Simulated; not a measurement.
**C₂H₆F₂Ge: geometry relaxation (part 1 of 2)**

The run: geometry relaxation of C₂H₆F₂Ge, SMILES [CH3][GeH]([F])[CH2]F. Method and program: RKS PBE0-D4/def2-TZVP.

The geometry: PBE-D4/def2-SVP start. Figures and captions count atoms from 1; the log counts them from 0 in places.

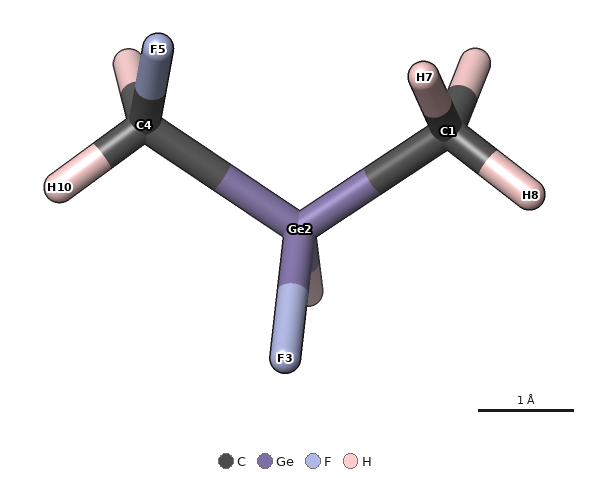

Figure 1. The structure as given in the input (stick view, seen at a tilt; atoms are numbered from 1 in the order of the input). Sticks mark near contacts. Bond lengths as drawn: C–F 1.39 Å, C–Ge 1.95 to 1.98 Å, C–H 1.11 Å, F–Ge 1.77 Å and Ge–H 1.56 Å.

**Input file**
```yaml
crystal:
  periodic: [false, false, false]
  atoms:
    - {symbol: C, position_ang: [-1.022198, 1.044217, -0.736263]}
    - {symbol: Ge, position_ang: [0.256476, -0.421693, -0.616284]}
    - {symbol: F, position_ang: [1.759179, 0.126605, -1.374197]}
    - {symbol: C, position_ang: [0.690681, -0.776314, 1.286064]}
    - {symbol: F, position_ang: [0.704389, 0.430025, 1.978135]}
    - {symbol: H, position_ang: [-2.042179, 0.682034, -0.499259]}
    - {symbol: H, position_ang: [-0.736909, 1.817209, 0.002743]}
    - {symbol: H, position_ang: [-1.021052, 1.483443, -1.751772]}
    - {symbol: H, position_ang: [-0.138728, -1.719588, -1.377557]}
    - {symbol: H, position_ang: [1.685054, -1.268133, 1.371810]}
    - {symbol: H, position_ang: [-0.069513, -1.454705, 1.737281]}
basis:
  gaussian: {orbitals: def2-TZVP}
hamiltonian: {xc: pbe0, dispersion: d4}
relax: {f_tol: 0.005, max_steps: 150}
```

Machine: 4 threads of Arm Neoverse V1, 23 GiB of memory available, shared host.

Launch command:
```bash
dft run in.yaml --threads 4 --pin off --events-out ev --progress --plain --max-ram 10444MiB
```

**The program's output**
```
Functional definition: PBE0
  name "PBE0"
  cite "Adamo & Barone, J. Chem. Phys. 110, 6158 (1999) doi:10.1063/1.478522"
  cite "Perdew, Burke & Ernzerhof, Phys. Rev. Lett. 77, 3865 (1996) doi:10.1103/PhysRevLett.77.3865"
  parent pbe
  parameter a = 0.25
  parameter kappa = 0.804
  parameter beta = 0.06672455060314922
  exchange = (1 - a)*pbe_x(kappa = kappa, mu = beta*pi^2/3) + a*exact_x
  correlation = pbe_c(beta = beta)
1337 factors; their error is unknown
mean field evaluation 1: about -64105.0943 eV, gradient 6.5e1 eV
mean field evaluation 2: about -64100.2290 eV, gradient 8.4e1 eV
mean field evaluation 4: about -64112.7924 eV, gradient 4.0e0 eV
mean field evaluation 8: about -64112.8192 eV, gradient 4.3e-2 eV
mean field evaluation 16: about -64113.0986 eV, gradient 2.9e-4 eV
mean field -64113.09863090 eV, -2356.1129172663 hartree, gradient 1.9e-5 eV, S^2 0.000000; 0 other end points of the search recorded, 0 dependent functions left out
the calculation of the forces begins
reference -64113.09865987 eV, -2356.1129183310 hartree; 34, 34 occupied and 174, 174 virtual orbitals, 1337 factors
relax step   1: F+E_penalty+E_count = -64113.26294711 eV  Δ(F+E_penalty+E_count) = +0.000e0 eV  max|allowed force component| = 5.099e-1 eV/Å  Δτ_max = 0.0000 Å  (28 SCF iters, accepted)
these checks for a lower state are left out or cut short: starts, cluster_reference, orbital_swaps, neighbouring_geometries, increment
1337 factors; their error is unknown
mean field -64113.14048984 eV, -2356.1144555543 hartree, gradient 1.7e-5 eV, S^2 0.000000; 0 other end points of the search recorded, 0 dependent functions left out
the calculation of the forces begins
reference -64113.14051860 eV, -2356.1144566111 hartree; 34, 34 occupied and 174, 174 virtual orbitals, 1337 factors
relax step   2: F+E_penalty+E_count = -64113.30451830 eV  Δ(F+E_penalty+E_count) = -4.157e-2 eV  max|allowed force component| = 2.075e-1 eV/Å  Δτ_max = 0.0577 Å  (31 SCF iters, accepted)
these checks for a lower state are left out or cut short: starts, cluster_reference, orbital_swaps, neighbouring_geometries, increment
1337 factors; their error is unknown
mean field evaluation 32: about -64113.1455 eV, gradient 1.7e-5 eV
mean field -64113.14553286 eV, -2356.1146408818 hartree, gradient 1.7e-5 eV, S^2 0.000000; 0 other end points of the search recorded, 0 dependent functions left out
the calculation of the forces begins
reference -64113.14556155 eV, -2356.1146419362 hartree; 34, 34 occupied and 174, 174 virtual orbitals, 1337 factors
relax step   3: F+E_penalty+E_count = -64113.30973506 eV  Δ(F+E_penalty+E_count) = -5.217e-3 eV  max|allowed force component| = 5.888e-2 eV/Å  Δτ_max = 0.0300 Å  (31 SCF iters, accepted)
these checks for a lower state are left out or cut short: starts, cluster_reference, orbital_swaps, neighbouring_geometries, increment
1337 factors; their error is unknown
mean field -64113.14639110 eV, -2356.1146724215 hartree, gradient 1.7e-5 eV, S^2 0.000000; 0 other end points of the search recorded, 0 dependent functions left out
the calculation of the forces begins
reference -64113.14641980 eV, -2356.1146734761 hartree; 34, 34 occupied and 174, 174 virtual orbitals, 1337 factors
relax step   4: F+E_penalty+E_count = -64113.31044903 eV  Δ(F+E_penalty+E_count) = -7.140e-4 eV  max|allowed force component| = 1.620e-2 eV/Å  Δτ_max = 0.0228 Å  (31 SCF iters, accepted)
these checks for a lower state are left out or cut short: starts, cluster_reference, orbital_swaps, neighbouring_geometries, increment
1337 factors; their error is unknown
mean field -64113.14684808 eV, -2356.1146892151 hartree, gradient 1.7e-5 eV, S^2 0.000000; 0 other end points of the search recorded, 0 dependent functions left out
the calculation of the forces begins
reference -64113.14687681 eV, -2356.1146902710 hartree; 34, 34 occupied and 174, 174 virtual orbitals, 1337 factors
relax step   5: F+E_penalty+E_count = -64113.31082195 eV  Δ(F+E_penalty+E_count) = -3.729e-4 eV  max|allowed force component| = 1.981e-2 eV/Å  Δτ_max = 0.0272 Å  (31 SCF iters, accepted)
these checks for a lower state are left out or cut short: starts, cluster_reference, orbital_swaps, neighbouring_geometries, increment
1337 factors; their error is unknown
mean field -64113.14722411 eV, -2356.1147030341 hartree, gradient 1.7e-5 eV, S^2 0.000000; 0 other end points of the search recorded, 0 dependent functions left out
the calculation of the forces begins
reference -64113.14725291 eV, -2356.1147040924 hartree; 34, 34 occupied and 174, 174 virtual orbitals, 1337 factors
relax step   6: F+E_penalty+E_count = -64113.31112781 eV  Δ(F+E_penalty+E_count) = -3.059e-4 eV  max|allowed force component| = 5.295e-2 eV/Å  Δτ_max = 0.0502 Å  (30 SCF iters, accepted)
these checks for a lower state are left out or cut short: starts, cluster_reference, orbital_swaps, neighbouring_geometries, increment
1337 factors; their error is unknown
mean field -64113.14735310 eV, -2356.1147077744 hartree, gradient 1.7e-5 eV, S^2 0.000000; 0 other end points of the search recorded, 0 dependent functions left out
the calculation of the forces begins
reference -64113.14738190 eV, -2356.1147088328 hartree; 34, 34 occupied and 174, 174 virtual orbitals, 1337 factors
relax step   7: F+E_penalty+E_count = -64113.31130942 eV  Δ(F+E_penalty+E_count) = -1.816e-4 eV  max|allowed force component| = 2.581e-2 eV/Å  Δτ_max = 0.0084 Å  (32 SCF iters, accepted)
these checks for a lower state are left out or cut short: starts, cluster_reference, orbital_swaps, neighbouring_geometries, increment
1337 factors; their error is unknown
mean field evaluation 64: about -64113.1456 eV, gradient 1.1e-4 eV
mean field -64113.14561120 eV, -2356.1146437606 hartree, gradient 1.7e-5 eV, S^2 0.000000; 0 other end points of the search recorded, 0 dependent functions left out
the calculation of the forces begins
reference -64113.14564001 eV, -2356.1146448194 hartree; 34, 34 occupied and 174, 174 virtual orbitals, 1337 factors
relax step   8: F+E_penalty+E_count = -64113.30970168 eV  Δ(F+E_penalty+E_count) = +1.608e-3 eV  max|allowed force component| = 1.625e-1 eV/Å  Δτ_max = 0.0168 Å  (31 SCF iters, rejected (line search))
these checks for a lower state are left out or cut short: starts, cluster_reference, orbital_swaps, neighbouring_geometries, increment
1337 factors; their error is unknown
mean field -64113.14738228 eV, -2356.1147088468 hartree, gradient 1.7e-5 eV, S^2 0.000000; 0 other end points of the search recorded, 0 dependent functions left out
the calculation of the forces begins
reference -64113.14741108 eV, -2356.1147099052 hartree; 34, 34 occupied and 174, 174 virtual orbitals, 1337 factors
relax step   9: F+E_penalty+E_count = -64113.31139044 eV  Δ(F+E_penalty+E_count) = -8.102e-5 eV  max|allowed force component| = 3.288e-3 eV/Å  Δτ_max = 0.0081 Å  (32 SCF iters, accepted)
these checks for a lower state are left out or cut short: starts, cluster_reference, orbital_swaps, neighbouring_geometries, increment
1337 factors; their error is unknown
mean field -64113.14740035 eV, -2356.1147095107 hartree, gradient 1.7e-5 eV, S^2 0.000000; 0 other end points of the search recorded, 0 dependent functions left out
the calculation of the forces begins
reference -64113.14742916 eV, -2356.1147105696 hartree; 34, 34 occupied and 174, 174 virtual orbitals, 1337 factors
relax step  10: F+E_penalty+E_count = -64113.31143033 eV  Δ(F+E_penalty+E_count) = -3.989e-5 eV  max|allowed force component| = 2.784e-3 eV/Å  Δτ_max = 0.0157 Å  (31 SCF iters, accepted)
these checks for a lower state are left out or cut short: starts, cluster_reference, orbital_swaps, neighbouring_geometries, increment
1337 factors; their error is unknown
mean field -64113.14739244 eV, -2356.1147092200 hartree, gradient 1.7e-5 eV, S^2 0.000000; 0 other end points of the search recorded, 0 dependent functions left out
the calculation of the forces begins
reference -64113.14742126 eV, -2356.1147102791 hartree; 34, 34 occupied and 174, 174 virtual orbitals, 1337 factors
relax step  11: F+E_penalty+E_count = -64113.31143526 eV  Δ(F+E_penalty+E_count) = -4.934e-6 eV  max|allowed force component| = 1.339e-3 eV/Å  Δτ_max = 0.0081 Å  (32 SCF iters, accepted)
1337 factors; their error is unknown
mean field evaluation 96: about -64104.9729 eV, gradient 6.5e1 eV
```

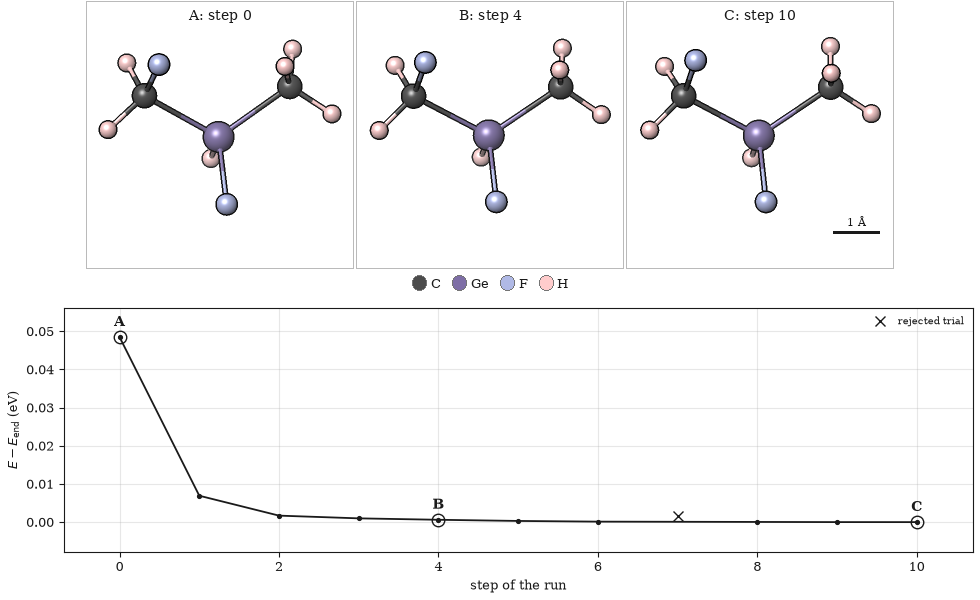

Figure 2. Frames of the relaxation (ball-and-stick view, seen at a tilt) above the curves, on which the letters mark them (the first geometry is step 0 here and step 1 in the log).

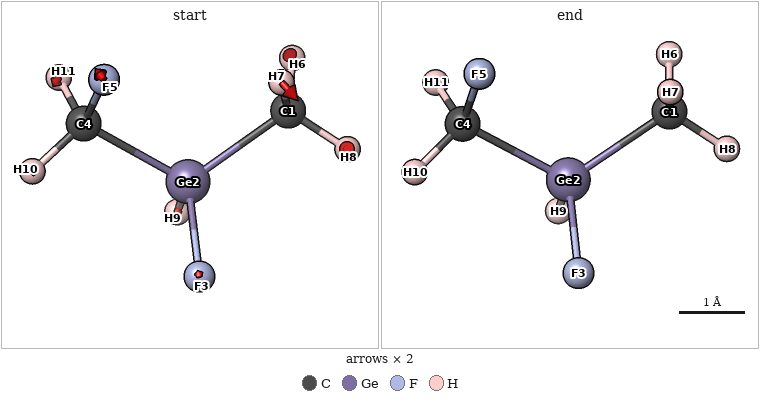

Figure 3. Before (left) and after (right) the relaxation, at one scale (ball-and-stick view, seen at a tilt). The red arrows give the displacements, magnified 2 times. After 10 geometry steps the energy has fallen by 0.048 eV. The largest force component goes from 0.51 to 0.0013 eV/Å. The line search rejected the trial step at point 7 (counted from 0) and went back. The largest move after the best rigid fit is that of H7, 0.21 Å. By element the largest moves are H 0.21 Å, F 0.14 Å, Ge 0.04 Å, C 0.03 Å. Distances before and after: Ge2–F3 1.770 → 1.749 Å, C1–H6 1.108 → 1.091 Å, C1–Ge2 1.949 → 1.933 Å, Ge2–H9 1.556 → 1.541 Å. Among the angles that change: C1–Ge2–C4 109.7° → 112.6°. (Atoms are counted from 1 in the order of the input.)

```
mean field -64113.14739244 eV, -2356.1147092200 hartree, gradient 1.7e-5 eV, S^2 0.000000; 1 other end points of the search recorded, 0 dependent functions left out
the calculation of the forces begins
reference -64113.14742126 eV, -2356.1147102792 hartree; 34, 34 occupied and 174, 174 virtual orbitals, 1337 factors
Total energy: -64113.31146408 eV, -2356.1207387418 hartree
Atom 0 at    -1.014959     1.061198    -0.754327 Å, force    -0.000719     0.001240    -0.000259 eV/Å
Atom 1 at     0.247368    -0.393794    -0.590288 Å, force    -0.000431     0.001018     0.000024 eV/Å
Atom 2 at     1.742137     0.149698    -1.318826 Å, force    -0.000675    -0.000519     0.000297 eV/Å
Atom 3 at     0.685867    -0.807862     1.284468 Å, force     0.000450    -0.000814     0.000347 eV/Å
Atom 4 at     0.626429     0.341806     2.057260 Å, force    -0.000079    -0.001101    -0.001210 eV/Å
Atom 5 at    -1.994797     0.756744    -0.382258 Å, force     0.001339     0.000395    -0.000520 eV/Å
```

Run time: the PBE0-D4/def2-TZVP relaxation behind this (11 atoms in its input) took 51 s (wall time) on 4 threads of Arm Neoverse V1. The machine was shared, so the time is rough. The program was a development build.
